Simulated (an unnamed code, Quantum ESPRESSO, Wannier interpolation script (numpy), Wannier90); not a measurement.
# AgAu: intrinsic spin Hall effect

Aim: the intrinsic spin Hall conductivity of AgAu and its change with filling.

Method: PBE, plane waves, spinors with spin–orbit coupling; Wannier interpolation on the unnamed code's states.

### 1. The structure

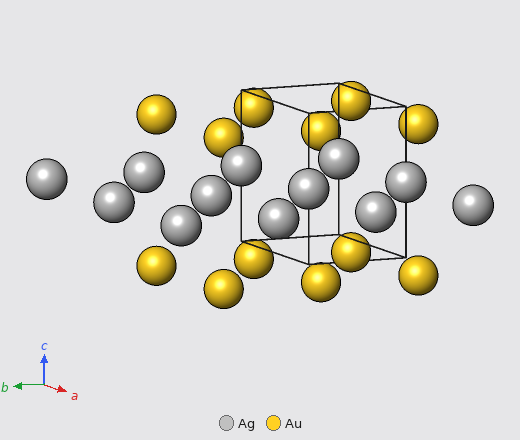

The cell as given, from a free direction (silver light grey, gold yellow). 2×3×1 cells are drawn. Some periodic images of atoms are drawn too.

The cell is taken from the Materials Project. The cell comes from a database of computed structures and need not be a phase that has been made.

### 2. The state with spin–orbit coupling

Without spin–orbit coupling the spin Hall conductivity of a non-magnetic crystal vanishes, so the run uses two-component states. It also sets the energy scale for the windows of the Wannier step. A path through the zone is solved too, as a test for the model.

Input file input.yaml:

```yaml
crystal:
  lattice:
    - [2.9351665953, 0.0, 0.0]
    - [-1.4675832977, 2.5419288359, 0.0]
    - [0.0, 0.0, 4.69690505]
  atoms:
    - { symbol: Ag, position: [0.0, 0.0, 0.5] }
    - { symbol: Au, position: [0.66666667, 0.33333333, 0.0] }
kpoints:
  mp_grid: { grid: [8, 8, 5] }
  band_path:
    path:
      - [0.0, 0.0, 0.0]
      - [0.5, 0.0, 0.0]
      - [0.3333333333, 0.3333333333, 0.0]
      - [0.0, 0.0, 0.0]
      - [0.0, 0.0, 0.5]
      - [0.5, 0.0, 0.5]
    npoints: 15
scf:
  occupations: { method: fermi_dirac, width: 0.05 }
  n_extra_bands: 16
  max_iter: 120
  lower_state_search: "off"
hamiltonian:
  xc: pbe
  pseudopotentials: { kind: paw_fr, paw: { folder: soft_1 } }
magnetization:
  noncollinear: true
  spin_orbit: true
output:
  write_bands: true
  eigenvalues: true
checkpoint:
  write: ck
```

Started as:

```sh
$ dft run input.yaml --threads 4 --pin off --max-ram 9216MiB --backend cpu --events-out ev --progress --plain --runs-dir out
```

Numbers of over 12 decimals in the logs are rounded to 6 here.

Output:

```text
scf.n_extra_bands = 16 over 38 filled bands (N_el = 38.0): the run solves 54 bands
Engine: dft, x86_64-unknown-linux-gnu
Pseudopotentials: kind: paw_fr
Pseudopotential: Ag, paw, valence charge 19, recommended cutoff 420 eV (normal), soft_1/Ag.paw
Pseudopotential: Au, paw, valence charge 19, recommended cutoff 420 eV (normal), soft_1/Au.paw
Functional definition: PBE
  parameter kappa = 0.804
  parameter beta = 0.066725
  exchange = pbe_x(kappa = kappa, mu = beta*pi^2/3)
  correlation = pbe_c(beta = beta)
non-collinear run that drives no moment, with spin-orbit: no starting moment large enough to seed its density (crystal.atoms[].spin), no starting occupations that ask for one, no magnetisation constraint and no magnetic field, so the semilocal B_xc is pinned to zero
Crystal: 2 atoms, lattice volume = 35.044 Å³
Basis set: ecut = 420 eV, 687 PW (Γ)
Bands: 54, of which v1, the nominal top of the filled ones, is band 38 counted from 1 (37 counted from 0)
Symmetry: 12 space group operations + 12 with time reversal
Magnetic group: BNS 187.210 (UNI 1440), of the structure as read, at distance tolerance 3.3e-5 Å
k-points: 30 of 320 (time reversal used)
Projection manifold: j_resolved (fully-relativistic pseudo-atomic orbitals)
Non-local potential: Ag, projectors of the file, resolved by j, l = 0: 3, l = 1: 4, l = 2: 4, l = 3: 2
Non-local potential: Au, projectors of the file, resolved by j, l = 0: 3, l = 1: 4, l = 2: 4, l = 3: 2
PAW form: soft (Blöchl's): semilocal exchange-correlation on the pseudo side does not see the compensation charge
PAW one-centre angular grid: Ag, 590 points (default); XC on 96 Gauss nodes
PAW one-centre angular grid: Au, 590 points (default); XC on 64 Gauss nodes
Initial density: superposition of atomic densities (chi_scale 0.1, normalization cell, long waves kept (reshape's long-wave potential 0.01 eV rms))
Initial wavefunctions: pseudopotential atomic-orbital guess
Functional: x = pbe(κ = 0.804, μ = 0.219515), c = pbe(β = 0.066725)
SCF iter   1: F=—  HF=-20785.426428 eV  |F-HF|=—  |Δ(HF+E_count)|=         —  Δρ=1.71e-1  dr2=1.99e1  dr2_m=0.00e0 (ungated)  ethr=3.10e-3  |M|=0.00e0 ∫|m|=0.00e0 μB  |m|>n=0.0e0 m-floor=0.0e0 τ_xc=0.0e0  β_m=0.30  ⟨swp⟩=6.7  Hψ=7485  notcnv=0  defer=110
preconditioner: auto → Kerker (q_TF=auto, 2.765 Å⁻¹)  [metal: Δε(μ)=0.050 eV  Ē_g=14.765 eV  σ=0.050 eV  W_gap=0.24  n_scr=10 (ndim 8)  ℏωp=29.4 eV  f_vac=0.000  D(μ)=1.05/eV (n_scr^D=2)]
spin=Noncollinear: Kerker preconditioning applied to the charge; magnetization (m_x, m_y, m_z) channels mix plain (no charge-response kernel on spin).
SCF iter   2: F=—  HF=-20782.876858 eV  |F-HF|=—  |Δ(HF+E_count)|=    2.55e0  Δρ=8.47e-2  dr2=6.09e0  dr2_m=0.00e0 (ungated)  ethr=3.10e-3  |M|=0.00e0 ∫|m|=0.00e0 μB  |m|>n=0.0e0 m-floor=0.0e0 τ_xc=0.0e0  β_m=0.45  ⟨swp⟩=2.7  Hψ=2713  notcnv=0  defer=276
SCF iter   3: F=—  HF=-20781.816643 eV  |F-HF|=—  |Δ(HF+E_count)|=    1.06e0  Δρ=2.29e-2  dr2=4.16e-1  dr2_m=0.00e0 (ungated)  ethr=3.10e-3  |M|=0.00e0 ∫|m|=0.00e0 μB  |m|>n=0.0e0 m-floor=0.0e0 τ_xc=0.0e0  β_m=0.72  ⟨swp⟩=2.8  Hψ=2564  notcnv=0  defer=296
SCF iter   4: F=—  HF=-20781.733820 eV  |F-HF|=—  |Δ(HF+E_count)|=   8.28e-2  Δρ=6.55e-3  dr2=2.32e-2  dr2_m=0.00e0 (ungated)  ethr=1.10e-3  |M|=0.00e0 ∫|m|=0.00e0 μB  |m|>n=0.0e0 m-floor=0.0e0 τ_xc=0.0e0  β_m=0.81  ⟨swp⟩=3.2  Hψ=3115  notcnv=0  defer=298
SCF iter   5: F=—  HF=-20781.727881 eV  |F-HF|=—  |Δ(HF+E_count)|=   5.94e-3  Δρ=2.47e-3  dr2=5.91e-3  dr2_m=0.00e0 (ungated)  ethr=6.12e-5  |M|=0.00e0 ∫|m|=0.00e0 μB  |m|>n=0.0e0 m-floor=0.0e0 τ_xc=0.0e0  β_m=0.90  ⟨swp⟩=1.9  Hψ=1480  notcnv=0  defer=298
SCF iter   6: F=—  HF=-20781.726607 eV  |F-HF|=—  |Δ(HF+E_count)|=   1.27e-3  Δρ=9.73e-4  dr2=4.31e-4  dr2_m=0.00e0 (ungated)  ethr=1.56e-5  |M|=0.00e0 ∫|m|=0.00e0 μB  |m|>n=0.0e0 m-floor=0.0e0 τ_xc=0.0e0  β_m=0.95  ⟨swp⟩=2.5  Hψ=1991  notcnv=0  defer=298
SCF iter   7: F=—  HF=-20781.726538 eV  |F-HF|=—  |Δ(HF+E_count)|=   6.97e-5  Δρ=2.73e-4  dr2=2.25e-5  dr2_m=0.00e0 (ungated)  ethr=1.13e-6  |M|=0.00e0 ∫|m|=0.00e0 μB  |m|>n=0.0e0 m-floor=0.0e0 τ_xc=0.0e0  β_m=0.87  ⟨swp⟩=2.1  Hψ=1978  notcnv=0  defer=298
SCF iter   8: F=—  HF=-20781.726535 eV  |F-HF|=—  |Δ(HF+E_count)|=   2.82e-6  Δρ=8.57e-5  dr2=2.56e-6  dr2_m=0.00e0 (ungated)  ethr=5.92e-8  |M|=0.00e0 ∫|m|=0.00e0 μB  |m|>n=0.0e0 m-floor=0.0e0 τ_xc=0.0e0  β_m=0.93  ⟨swp⟩=2.0  Hψ=2429  notcnv=0  defer=298
SCF iter   9: F=—  HF=-20781.726535 eV  |F-HF|=—  |Δ(HF+E_count)|=   6.70e-8  Δρ=1.83e-5  dr2=1.71e-7  dr2_m=0.00e0 (ungated)  ethr=6.73e-9  |M|=0.00e0 ∫|m|=0.00e0 μB  |m|>n=0.0e0 m-floor=0.0e0 τ_xc=0.0e0  β_m=0.97  ⟨swp⟩=2.1  Hψ=1909  notcnv=0  defer=298
SCF iter  10: F=-20781.726535 eV  HF=-20781.726535 eV  |F-HF|=1.53e-10  |Δ(HF+E_count)|=   1.18e-8  Δρ=2.96e-6  dr2=2.98e-9  dr2_m=0.00e0 (ungated)  ethr=2.63e-10  |M|=0.00e0 ∫|m|=0.00e0 μB  |m|>n=0.0e0 m-floor=0.0e0 τ_xc=0.0e0  ⟨swp⟩=9.3  Hψ=6565  notcnv=0
SCF 1 converged in 10 iterations: F = -20781.726535 eV  dr2 = 2.98e-9
  greatest PAW one-centre occupation: 1.001 electrons in one spin orbital (limit 2), on the Ag atom at site 0 (counted from 0), in its partial waves of l = 0
NSCF: frozen V_eff on 76 k-points
SCF converged after 10 iterations
Magnetization: |M| = 0.0000 μB,  M = (+0.0000, +0.0000, +0.0000) μB
Absolute magnetization: 0.0000 μB (∫|m|)
  site 0: m = (+0.0000, +0.0000, +0.0000) μB, |m| = 0.0000 μB  (R = 1.19 Å)
  site 1: m = (+0.0000, +0.0000, +0.0000) μB, |m| = 0.0000 μB  (R = 1.19 Å)
Free energy (F): -20781.726535 eV
Harris-Foulkes:  -20781.726535 eV  (|F-HF|=1.53e-10)
Internal energy: -20781.721058 eV  (E = F + TS)
E sigma→0 (E₀):  -20781.723796 eV
Entropy (-TS):   -0.005477 eV (-2.738 meV/atom)
Fermi energy:    18.167867 eV
--- Per-component energies (eV) ---
  E_band       = -473.530094
  E_kinetic    = 1039.460432
  E_local      = -3865.516263  (includes V_loc(G=0)·N_el)
  E_nonlocal   = 125.595410
  E_hartree    = 1789.810571
  E_xc         = -372.461740
  E_vxc        = -460.378503  (∫ρ·V_xc dr)
  E_paw        = -13718.622653  (= ΣΔE_a)
  E_vpaw       = -892.313392  (= ΣTr[D̂ρ^β])
  E_aug_tail   = 0.001697  (compensation charges beyond the density's cutoff)
  E_ewald      = -5779.988513
  E_smearing   = -0.005477  (= −TS)
  E_closure    = -0.000000  (closes the sum)
  Σ components = -20781.726535   (vs F -20781.726535, Δ=0.00e0)
--- Band table (eV; the first three rows and the last of 30) ---
  k-point 0: bands = [... 34 lower, 15.4803, 15.4803, 16.1089, 16.1089, 17.7285, 17.7285, 21.7772, 21.7772, ... 12 higher]
  k-point 1: bands = [... 34 lower, 15.4087, 15.4087, 16.0169, 16.1237, 16.2474, 16.2474, 23.9183, 23.9183, ... 12 higher]
  k-point 2: bands = [... 34 lower, 15.1217, 15.1217, 15.5377, 15.5377, 15.9341, 16.0194, 27.5997, 27.5997, ... 12 higher]
  k-point 29: bands = [... 34 lower, 15.9354, 16.0456, 20.6668, 20.7563, 21.2563, 21.5178, 22.2598, 22.5423, ... 12 higher]
```

Run time: 2.8 s. Hardware: 4 threads of AMD EPYC 9B45 (Zen 5), shared host; peak memory 0.56 GiB; 9.8 s of CPU time.

Numbers from this step:

| Quantity | Value |
| --- | --- |
| Fermi energy | 18.17 eV |

The run, held to time reversal, converged; its Fermi energy lies at 18.17 eV on this program's zero.

### 3. Overlaps and projections

The dense sums are done on a tight-binding model made from this coarse mesh. The frozen window covers the Fermi energy, where the model has to be best; the outer window reaches high to give the trial orbitals states to project on.

Trial orbitals: Ag 5s, Ag 5p, Ag 4d, Au 6s, Au 6p and Au 5d (36 spinor functions). The windows are counted from the Fermi energy of the run before: outer to 36.9 eV above it, frozen to 3.0 eV.

input.yaml, the sections that differ from step 2:

```yaml
kpoints:
  mp_grid: { grid: [8, 8, 5] }
checkpoint:
  read: ck
output:
  wannier:
    kmesh: [5, 5, 3]
    projections:
      - { species: Ag, l: s, shell: 5 }
      - { species: Ag, l: p, shell: 5 }
      - { species: Ag, l: d, shell: 4 }
      - { species: Au, l: s, shell: 6 }
      - { species: Au, l: p, shell: 6 }
      - { species: Au, l: d, shell: 5 }
    seedname: w
    disentanglement: { window: [9.35, 55.05], frozen_window: [9.35, 21.17] }
# crystal, scf, hamiltonian, magnetization: as in step 2
```

Output:

```text
Ag: the file doesn't list 5p, so it is added from the neutral free atom; the dataset's partial waves leave at most 1.5e-3 of an orbital's norm unspanned inside its sphere
Au: the file doesn't list 6p, so it is added from the neutral free atom; the dataset's partial waves leave at most 6.7e-3 of an orbital's norm unspanned inside its sphere
[...]
Crystal: 2 atoms, lattice volume = 35.044 Å³
Basis set: ecut = 420 eV, 687 PW (Γ)
Bands: 54, of which v1, the nominal top of the filled ones, is band 38 counted from 1 (37 counted from 0)
[... 1 set-up line left out ...]
[...]
k-points: 30 of 320 (time reversal used)
Projection manifold: j_resolved (fully-relativistic pseudo-atomic orbitals)
[...]
Stability of the state it starts from, as read at its close in the noncollinear treatment: not read negative (Ritz values of 1 − χ₀K, real part plus size of imaginary part, from 0.95 to 1.2, by its mixing steps under the symmetry group of the SCF that read it)
[...]
iter 1 solved again at ethr=2.75e-6 eV; its pass at ethr=3.10e-3 eV (dr2=1.04e-3 eV) is discarded
SCF iter   1: F=—  HF=-20781.726534 eV  |F-HF|=—  |Δ(HF+E_count)|=         —  Δρ=3.03e-6  dr2=2.84e-9  dr2_m=0.00e0 (ungated)  ethr=2.75e-6  |M|=0.00e0 ∫|m|=0.00e0 μB  |m|>n=0.0e0 m-floor=0.0e0 τ_xc=0.0e0  β_m=0.30  ⟨swp⟩=3.1  Hψ=10564  notcnv=0
eigensolver tolerance schedule: the retry pair's looser diagonalisation over-reported the residual by 367296.50 of it (diagonalisation noise at an unbounded share of the residual, at the tolerance the schedule requests for it); recorded, not acted on — ethr = c·dr2/N_el stays at c = 1.0e-1
[...]
SCF iter   2: F=—  HF=-20781.726535 eV  |F-HF|=—  |Δ(HF+E_count)|=   1.21e-6  Δρ=1.99e-6  dr2=1.29e-9  dr2_m=0.00e0 (ungated)  ethr=7.49e-12  |M|=0.00e0 ∫|m|=0.00e0 μB  |m|>n=0.0e0 m-floor=0.0e0 τ_xc=0.0e0  β_m=0.59  ⟨swp⟩=6.9  Hψ=6670  notcnv=0
SCF iter   3: F=-20781.726535 eV  HF=-20781.726535 eV  |F-HF|=2.47e-10  |Δ(HF+E_count)|=  3.46e-10  Δρ=9.17e-7  dr2=3.47e-10  dr2_m=0.00e0 (ungated)  ethr=3.39e-12  |M|=0.00e0 ∫|m|=0.00e0 μB  |m|>n=0.0e0 m-floor=0.0e0 τ_xc=0.0e0  ⟨swp⟩=1.0  Hψ=4111  notcnv=0
SCF 1 converged in 3 iterations: F = -20781.726535 eV  dr2 = 3.47e-10
[...]
NSCF: frozen V_eff on 14 k-points
the Wannier pass solved 14 of the 75 points of its mesh, and has the states at the others by symmetry: states obtained by the crystal's operations at points that were solved too leave a residual of 5.45e-13 eV (read by the count's bands and the next), within 8.33e-6 eV
[...]
SCF converged after 3 iterations
Magnetization: |M| = 0.0000 μB,  M = (+0.0000, +0.0000, +0.0000) μB
Absolute magnetization: 0.0000 μB (∫|m|)
  site 0: m = (+0.0000, +0.0000, +0.0000) μB, |m| = 0.0000 μB  (R = 1.19 Å)
  site 1: m = (+0.0000, +0.0000, +0.0000) μB, |m| = 0.0000 μB  (R = 1.19 Å)
Free energy (F): -20781.726535 eV
[...]
Internal energy: -20781.721058 eV  (E = F + TS)
E sigma→0 (E₀):  -20781.723796 eV
Entropy (-TS):   -0.005477 eV (-2.738 meV/atom)
Fermi energy:    18.167874 eV
[...]
--- Band table (eV; the first three rows and the last of 30) ---
  k-point 0: bands = [... 34 lower, 15.4803, 15.4803, 16.1089, 16.1089, 17.7285, 17.7285, 21.7772, 21.7772, ... 12 higher]
  k-point 1: bands = [... 34 lower, 15.4087, 15.4087, 16.0169, 16.1238, 16.2474, 16.2474, 23.9183, 23.9183, ... 12 higher]
  k-point 2: bands = [... 34 lower, 15.1217, 15.1217, 15.5377, 15.5377, 15.9341, 16.0194, 27.5997, 27.5997, ... 12 higher]
  k-point 29: bands = [... 34 lower, 15.9354, 16.0456, 20.6668, 20.7563, 21.2563, 21.5178, 22.2598, 22.5423, ... 12 higher]
```

It took 7.8 s on 4 threads; peak memory 0.78 GiB; 22 s of CPU time.

The run wrote the overlaps, projections and energies for the next step.

### 4. Sums over the zone

Now the model is summed over the zone. Several meshes show the convergence; the finer ones use the symmetry of the state to skip equivalent points.

A script picks the subspace from the projections, lowers the spread by a short descent, and takes spin and orbital operators from the orthonormalised projections. Pairs of states closer than 0.02 eV are damped in the spin and orbital sums (the key broadening serves the optics alone). Meshes are rounded to multiples of the Wannier mesh, and the results are averaged over the point group, which imposes its zeros and equalities. The tops of the windows are set anew from the energies on the Wannier mesh. The key l_leaves_out drops the listed p shells from the orbital operator. 

Input file berry.in:

```
seed = w
model = projections
fermi_energy = 18.16787
temperature = 300
threads = 4
electrons = 22
meshes = 30 30 18  65 65 39  95 95 57
reduce_mesh = true
outer_window = 9.35 54.26
frozen_window = 9.35 21.17
subspace_iterations = 15
spread_steps = 150
start = atomic
l_leaves_out = 2 5  # p shells of the metals
broadening = 0.2
plane = -0.5 -0.0 -0.5  1 0 0  0 0 1
plane_points = 61
node_window = 0.2
node_mesh = 14
bands_file = bands.tsv
path = 0 0 0  0.5 -0 0  0.33333333 0.33333333 0  0 0 0  0 0 0.5  0.5 -0 0.5
check_window = 1.5
```

Started as:

```sh
$ python berry.py berry.in
```

Output:

```text
Wannier interpolation of Berry-phase quantities

 bands 86, functions 36, k-points 75 (5 5 3), neighbours 8
 states in the outer window: 64 to 68; frozen: 22 to 24
 subspace: Omega_I = 27.0340 A^2 after 15 iterations; least singular value of the projections 9.00e-02; spread descent 150 steps; share on the trial orbitals 0.9914
 total spread 34.8696 A^2
   n      centre (A)                     spread (A^2)
   1    0.2582   -0.5006    2.5991     1.0409
   2   -0.2566   -0.5020    2.1288     1.0260
   3    0.0759   -0.3326    1.8972     1.0132
   4   -0.0449   -0.3222    2.7991     1.0114
   5   -0.6384   -0.3032    2.4562     1.0927
   6    0.6415   -0.2993    2.2306     1.1013
[...]
sums are averaged over 24 operations of the point group (12 with time reversal)
 Fermi level of the model for 22 electrons at 300 K: 18.1979 eV (+30 meV from the typed one)

 bands on the path within 1.5 eV of the Fermi level: miss against the run's own, r.m.s. 53.5 meV, largest 153 meV (196 levels)
 model ready after 18 s

 anomalous Hall conductivity at the Fermi level (S/cm)
   mesh            T = 0: yz          zx          xy    |  T: yz          zx          xy       seconds   points summed
   30   30   18          0.0         0.0         0.0  |         0.0         0.0         0.0      11.7     16200
   65   65   39          0.0         0.0         0.0  |         0.0         0.0         0.0       8.3     11025
   95   95   57          0.0         0.0         0.0  |         0.0         0.0         0.0      16.8     30000
 mesh 30 30 18: spin Hall z:xy x:yz y:zx     285.1     496.4     231.8; orbital     -15.9    -186.8     -80.5; Nernst   0.000   0.000   0.000
 mesh 65 65 39: spin Hall z:xy x:yz y:zx     279.8     484.0     234.0; orbital     -12.1    -188.2     -80.0; Nernst   0.000   0.000   0.000
 mesh 95 95 57: spin Hall z:xy x:yz y:zx     281.6     491.4     226.9; orbital     -12.4    -187.4     -79.9; Nernst   0.000   0.000   0.000
 largest part removed by the averaging on the shifted mesh 30 30 18 (noise of model and mesh): ahc 10, shc 49, ohc 6

 at the Fermi level, T = 300 K: states below 22.001, density of states 0.606 /eV a cell
[...]
plasma energies xx yy zz (eV):    8.472    8.472    7.850
[...]
spin Hall conductivity ((hbar/e) S/cm); rows current, columns field
   x         0.0        0.0        0.0
             0.0        0.0      491.4
             0.0     -226.9        0.0
   y         0.0        0.0     -491.4
             0.0        0.0        0.0
           226.9        0.0        0.0
   z         0.0      281.6        0.0
          -281.6        0.0        0.0
             0.0        0.0        0.0
 orbital (atom-centred) Hall conductivity ((hbar/e) S/cm); rows current, columns field
   x         0.0        0.0        0.0
             0.0        0.0     -187.4
             0.0       79.9        0.0
   y         0.0        0.0      187.4
             0.0        0.0        0.0
           -79.9        0.0        0.0
   z         0.0      -12.4        0.0
            12.4        0.0        0.0
             0.0        0.0        0.0
[...]
curvature map on 61 x 61 points: largest |Omega| x y z (A^2)        6.1        8.6        1.8

 touching points of neighbouring bands within 0.2 eV: 0 found (1 s; the search isn't exhaustive)
    k (fractional)              lower band  E-EF (eV)  Chern number

 done after 58 s
```

Wall time 58 s (4 threads); peak memory 0.39 GiB; 3.1 min of CPU time.

The model misses the run's bands near the Fermi energy by more than 50 meV r.m.s. or 400 meV, so its sums are not taken as properties.

This step gave:

- least singular value of the projections: 0.09002
- miss along the path near the Fermi energy, r.m.s.: 0.05351 eV
- miss along the path near the Fermi energy, largest: 0.1531 eV

### 5. Results

```json
{
  "Hall conductivities": "none obtained"
}
```

In words: No Hall value is taken from this chain: the model missed its limits, as told above.

[Logs and program files are shortened in this print: banners, set-up blocks, solver, clock and traceback lines can be left out without a mark of their own.]

[Logs are printed without paths, hosts, clocks, repeated set-up lines and the standing remarks that a program may print on its own settings, such as how far it seeks lower states.]

[Hosts, paths, dates, database ids (printed as entryN), source tags and the programs' standing remarks are cut or masked in the printed files.]

[Where a cell is said to come from a database of computed structures, the database is the Materials Project.]

[Lattice constants of own cells that a recipe calls measured were typed without a cited source.]

[This study's Quantum ESPRESSO runs used version 7.5.]
